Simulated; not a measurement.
# CH6OSSn: single points with varied inputs, part 2 of 2

Gaussian basis; the settings change from run to run. The steps go on from the part before.

**7. PBEsol/def2-mTZVPP**

This run has atoms shaken by 0.08 Å, D3(BJ) with three-body dispersion.

in.yaml reads:

```yaml
crystal:
  periodic: [false, false, false]
  atoms:
    - {symbol: C, position_ang: [-0.880394, 1.336188, -0.141865]}
    - {symbol: O, position_ang: [-1.139239, -0.099385, 0.109634]}
    - {symbol: Sn, position_ang: [0.310552, -1.289128, 0.537996]}
    - {symbol: S, position_ang: [1.738097, -1.138832, -1.234138]}
    - {symbol: H, position_ang: [-0.490746, 1.785331, 0.717699]}
    - {symbol: H, position_ang: [-0.446730, 1.403996, -0.942832]}
    - {symbol: H, position_ang: [-1.990715, 1.777339, -0.214139]}
    - {symbol: H, position_ang: [-0.419755, -2.740139, 0.644070]}
    - {symbol: H, position_ang: [1.189031, -0.548630, 1.783929]}
    - {symbol: H, position_ang: [2.473129, -0.329199, -0.915182]}
basis:
  gaussian: {orbitals: def2-mTZVPP}
hamiltonian: {xc: {name: PBEsol}, dispersion: d3bjatm}
output: {forces: true}
```

On the command line:

```console
$ dft run in.yaml --threads 4 --pin off --events-out ev --progress --plain --max-ram 10444MiB
```

The log of the run:

```text
Functional definition: PBEsol
  name "PBEsol"
  cite "Perdew et al., Phys. Rev. Lett. 100, 136406 (2008) doi:10.1103/PhysRevLett.100.136406"
  cite "Perdew, Burke & Ernzerhof, Phys. Rev. Lett. 77, 3865 (1996) doi:10.1103/PhysRevLett.77.3865"
  parent pbesol
  exchange = pbesol_x
  correlation = pbesol_c
1308 factors; their error is unknown
mean field evaluation 1: about -19794.5201 eV, gradient 6.7e1 eV
mean field evaluation 2: about -19654.4279 eV, gradient 2.2e2 eV
mean field evaluation 4: about -19802.5615 eV, gradient 2.6e1 eV
mean field evaluation 8: about -19803.8574 eV, gradient 1.3e-1 eV
mean field evaluation 16: about -19803.8318 eV, gradient 6.7e-4 eV
mean field -19803.83182618 eV, -727.7773960929 hartree, gradient 4.5e-5 eV, S^2 0.000000; 0 other end points of the search recorded, 0 dependent functions left out
the calculation of the forces begins
reference -19803.83187734 eV, -727.7773979730 hartree; 29, 29 occupied and 107, 107 virtual orbitals, 1308 factors
Total energy: -19803.92949209 eV, -727.7809852489 hartree
Atom 0 at    -0.880394     1.336188    -0.141865 Å, force    -8.912002    -2.805940     7.856531 eV/Å
Atom 1 at    -1.139239    -0.099385     0.109634 Å, force    -1.123977     1.841859    -0.319682 eV/Å
Atom 2 at     0.310552    -1.289128     0.537996 Å, force     0.469170     0.595539     1.450452 eV/Å
Atom 3 at     1.738097    -1.138832    -1.234138 Å, force    -4.983335    -7.301136    -4.974057 eV/Å
Atom 4 at    -0.490746     1.785331     0.717699 Å, force     1.315385     1.003156     1.466793 eV/Å
Atom 5 at    -0.446730     1.403996    -0.942832 Å, force     5.290433     1.304864    -9.066581 eV/Å
Atom 6 at    -1.990715     1.777339    -0.214139 Å, force     2.067808    -0.591068    -0.157865 eV/Å
Atom 7 at    -0.419755    -2.740139     0.644070 Å, force    -0.404628    -1.030679     0.113238 eV/Å
Atom 8 at     1.189031    -0.548630     1.783929 Å, force     0.066115    -0.062285     0.470095 eV/Å
Atom 9 at     2.473129    -0.329199    -0.915182 Å, force     6.215031     7.045688     3.161076 eV/Å
Dipole moment:     0.160056     0.124233     0.289110 e Å
```

Wall time 1 s (4 threads of Intel Xeon Platinum 8488C, shared host).

Largest force 12.207 eV/Å, dipole 1.70 D.

**8. SPW92/STO-3G**

Options: coordinates scaled by 1.12, a grid of angular degree 11.

in.yaml reads:

```yaml
crystal:
  periodic: [false, false, false]
  atoms:
    - {symbol: C, position_ang: [-1.143125, 1.420359, -0.151265]}
    - {symbol: O, position_ang: [-1.391664, -0.094277, 0.194668]}
    - {symbol: Sn, position_ang: [0.321030, -1.426735, 0.538750]}
    - {symbol: S, position_ang: [1.949600, -1.296429, -1.594866]}
    - {symbol: H, position_ang: [-0.586941, 2.026538, 0.765373]}
    - {symbol: H, position_ang: [-0.467970, 1.562583, -1.169408]}
    - {symbol: H, position_ang: [-2.229831, 1.951996, -0.343711]}
    - {symbol: H, position_ang: [-0.461744, -3.152283, 0.653510]}
    - {symbol: H, position_ang: [1.270819, -0.792556, 2.072173]}
    - {symbol: H, position_ang: [2.833009, -0.256539, -0.962090]}
basis:
  gaussian: {orbitals: STO-3G, final_grid: {core_spheres: 5, valence_spheres: 4, degree: 11}}
hamiltonian: {xc: {name: SPW92}}
```

Launched as before.

The log of the run:

```text
Functional definition: SPW92
  name "SPW92"
  cite "Dirac, Proc. Camb. Phil. Soc. 26, 376 (1930) doi:10.1017/S0305004100016108"
  cite "Slater, Phys. Rev. 81, 385 (1951) doi:10.1103/PhysRev.81.385"
  cite "Perdew & Wang, Phys. Rev. B 45, 13244 (1992) doi:10.1103/PhysRevB.45.13244"
  exchange = slater_x
  correlation = pw_c
681 factors; integrals over basis functions are off by at most 3.3e-5 eV
mean field evaluation 1: about -175955.3403 eV, gradient 2.0e1 eV
mean field evaluation 2: about -175903.1562 eV, gradient 1.2e2 eV
mean field evaluation 4: about -175956.8602 eV, gradient 7.1e0 eV
mean field evaluation 8: about -175956.8469 eV, gradient 3.0e-1 eV
mean field evaluation 16: about -175956.8475 eV, gradient 5.6e-5 eV
mean field -175956.84754779 eV, -6466.2948795462 hartree, gradient 5.6e-5 eV, S^2 0.000000; 0 other end points of the search recorded, 0 dependent functions left out
reference -175956.84760201 eV, -6466.2948815387 hartree; 43, 43 occupied and 9, 9 virtual orbitals, 681 factors
Total energy: -175956.84760201 eV, -6466.2948815387 hartree
```

It took 0.25 s on 4 threads of Intel Xeon Platinum 8488C, shared host.

**9. revPBE0/def2-TZVP**

This run has charge +1, multiplicity 2, atoms shaken by 0.15 Å, D4 dispersion.

in.yaml reads:

```yaml
crystal:
  periodic: [false, false, false]
  atoms:
    - {symbol: C, position_ang: [-0.924399, 1.301475, -0.296096]}
    - {symbol: O, position_ang: [-1.021579, -0.001313, 0.062932]}
    - {symbol: Sn, position_ang: [0.043632, -1.345201, 0.487486]}
    - {symbol: S, position_ang: [1.653097, -1.305580, -1.504994]}
    - {symbol: H, position_ang: [-0.444148, 2.072736, 0.839231]}
    - {symbol: H, position_ang: [-0.283438, 1.146740, -1.163266]}
    - {symbol: H, position_ang: [-2.038955, 1.610973, -0.306186]}
    - {symbol: H, position_ang: [-0.540682, -2.667709, 0.592657]}
    - {symbol: H, position_ang: [0.987250, -0.646627, 1.805305]}
    - {symbol: H, position_ang: [2.526293, -0.124067, -0.664345]}
basis:
  gaussian: {orbitals: def2-TZVP}
total_charge: 1
magnetization: {spin_polarized: true, initial_magnetization: 1}
hamiltonian: {xc: {name: revPBE0}, dispersion: d4}
```

Launched as before.

The log of the run:

```text
Functional definition: revPBE0
  name "revPBE0"
  cite "Zhang & Yang, Phys. Rev. Lett. 80, 890 (1998) doi:10.1103/PhysRevLett.80.890"
  cite "Adamo & Barone, J. Chem. Phys. 110, 6158 (1999) doi:10.1063/1.478522"
  cite "Perdew, Burke & Ernzerhof, Phys. Rev. Lett. 77, 3865 (1996) doi:10.1103/PhysRevLett.77.3865"
  parameter a = 0.25
  parameter kappa = 1.245
  parameter beta = 0.06672455060314922
  exchange = (1 - a)*pbe_x(kappa = kappa, mu = beta*pi^2/3) + a*exact_x
  correlation = pbe_c(beta = beta)
1327 factors; their error is unknown
mean field evaluation 1: about -19820.2146 eV, gradient 6.3e1 eV
mean field evaluation 2: about -19628.9683 eV, gradient 1.6e2 eV
mean field evaluation 4: about -19834.3634 eV, gradient 1.6e1 eV
mean field evaluation 8: about -19835.5807 eV, gradient 6.4e-1 eV
mean field evaluation 16: about -19835.6728 eV, gradient 9.8e-3 eV
mean field evaluation 32: about -19835.6728 eV, gradient 2.3e-5 eV
mean field -19835.67284854 eV, -728.9475320820 hartree, gradient 2.3e-5 eV, S^2 0.758227; 5 other end points of the search recorded, 0 dependent functions left out
reference -19835.67289511 eV, -728.9475337934 hartree; 29, 28 occupied and 156, 157 virtual orbitals, 1327 factors
Total energy: -19836.14857631 eV, -728.9650147551 hartree
```

Wall time 8 s (4 threads of Intel Xeon Platinum 8488C, shared host); peak memory 0.63 GiB.

⟨S²⟩ 0.758.

**10. SVWN5/def2-mTZVPP**

This run has charge +1, multiplicity 2, restricted open-shell orbitals, coordinates scaled by 1.25.

in.yaml reads:

```yaml
crystal:
  periodic: [false, false, false]
  atoms:
    - {symbol: C, position_ang: [-1.275809, 1.585222, -0.168823]}
    - {symbol: O, position_ang: [-1.553196, -0.105220, 0.217264]}
    - {symbol: Sn, position_ang: [0.358292, -1.592338, 0.601284]}
    - {symbol: S, position_ang: [2.175893, -1.446908, -1.779984]}
    - {symbol: H, position_ang: [-0.655068, 2.261762, 0.854211]}
    - {symbol: H, position_ang: [-0.522288, 1.743954, -1.305143]}
    - {symbol: H, position_ang: [-2.488650, 2.178567, -0.383606]}
    - {symbol: H, position_ang: [-0.515339, -3.518173, 0.729363]}
    - {symbol: H, position_ang: [1.418325, -0.884549, 2.312693]}
    - {symbol: H, position_ang: [3.161841, -0.286316, -1.073761]}
basis:
  gaussian: {orbitals: def2-mTZVPP}
total_charge: 1
magnetization: {spin_polarized: false, initial_magnetization: 1}
hamiltonian: {xc: {name: SVWN5}}
```

The command is unchanged.

The log of the run:

```text
Functional definition: SVWN5
  name "SVWN5"
  cite "Dirac, Proc. Camb. Phil. Soc. 26, 376 (1930) doi:10.1017/S0305004100016108"
  cite "Slater, Phys. Rev. 81, 385 (1951) doi:10.1103/PhysRev.81.385"
  cite "Vosko, Wilk & Nusair, Can. J. Phys. 58, 1200 (1980) doi:10.1139/p80-159"
  exchange = slater_x
  correlation = vwn5_c
1308 factors; their error is unknown
mean field evaluation 1: about -19729.1326 eV, gradient 1.1e2 eV
mean field evaluation 2: about -19359.6969 eV, gradient 2.6e2 eV
mean field evaluation 4: about -19618.6271 eV, gradient 1.7e2 eV
mean field evaluation 8: about -19757.5532 eV, gradient 3.4e1 eV
mean field evaluation 16: about -19762.5914 eV, gradient 2.1e-1 eV
mean field evaluation 32: about -19762.2340 eV, gradient 4.0e0 eV
mean field evaluation 64: about -19723.8662 eV, gradient 9.5e1 eV
mean field -19762.56223433 eV, -726.2607665658 hartree, gradient 5.0e-5 eV, S^2 0.750000; 6 other end points of the search recorded, 0 dependent functions left out
reference -19762.56228235 eV, -726.2607683304 hartree; 29, 28 occupied and 107, 108 virtual orbitals, 1308 factors
Total energy: -19762.56228235 eV, -726.2607683304 hartree
```

Run time: 3.5 s. Hardware: 4 threads of Intel Xeon Platinum 8488C, shared host; peak memory 0.25 GiB.

**11. The runs in one table**

```
                level  charge  multiplicity  geometry  functions  energy (eV)    time
B2GP-PLYP/def2-mTZVPP       0             1   relaxed        136   -19832.701   2.5 s
      BHLYP/def2-TZVP       0             3   relaxed        185   -19842.022    31 s
      BHLYP/def2-TZVP       0             1   relaxed        185   -19847.387   2.8 s
        B3LYP5/STO-3G       0             1   relaxed         52  -176172.221   0.7 s
     BLYP/def2-mTZVPP      -1             2    shaken        136   -19846.981   2.6 s
   PBEsol/def2-mTZVPP       0             1    shaken        136   -19803.929     1 s
         SPW92/STO-3G       0             1    scaled         52  -175956.848  0.25 s
    revPBE0/def2-TZVP       1             2    shaken        185   -19836.149     8 s
    SVWN5/def2-mTZVPP       1             2    scaled        136   -19762.562   3.5 s
```

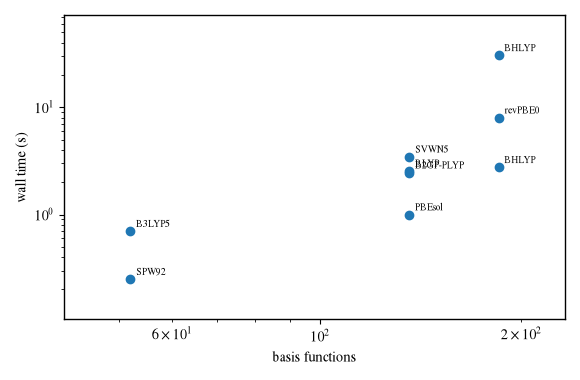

Wall time against the number of basis functions (shared host).

**12. Outcome**

This closing draws on all 2 parts.

| quantity | value |
| --- | --- |
| runs | 9 |
| quickest | SPW92/STO-3G, 0.25 s |
| slowest | BHLYP/def2-TZVP, 31 s |
| spread of total energies, same state and geometry | 156339.5 eV |

Run time spans a factor of 122, from SPW92/STO-3G to BHLYP/def2-TZVP. The jobs differ in tasks and options as well as level. The totals spread over 156340 eV; they can't be compared across methods or bases. At the PBE0-D4/def2-TZVP geometry and in the same state, the sound runs without point charges leave forces up to 0.38 eV/Å (BHLYP/def2-TZVP), against 12.2 eV/Å where the atoms were moved.
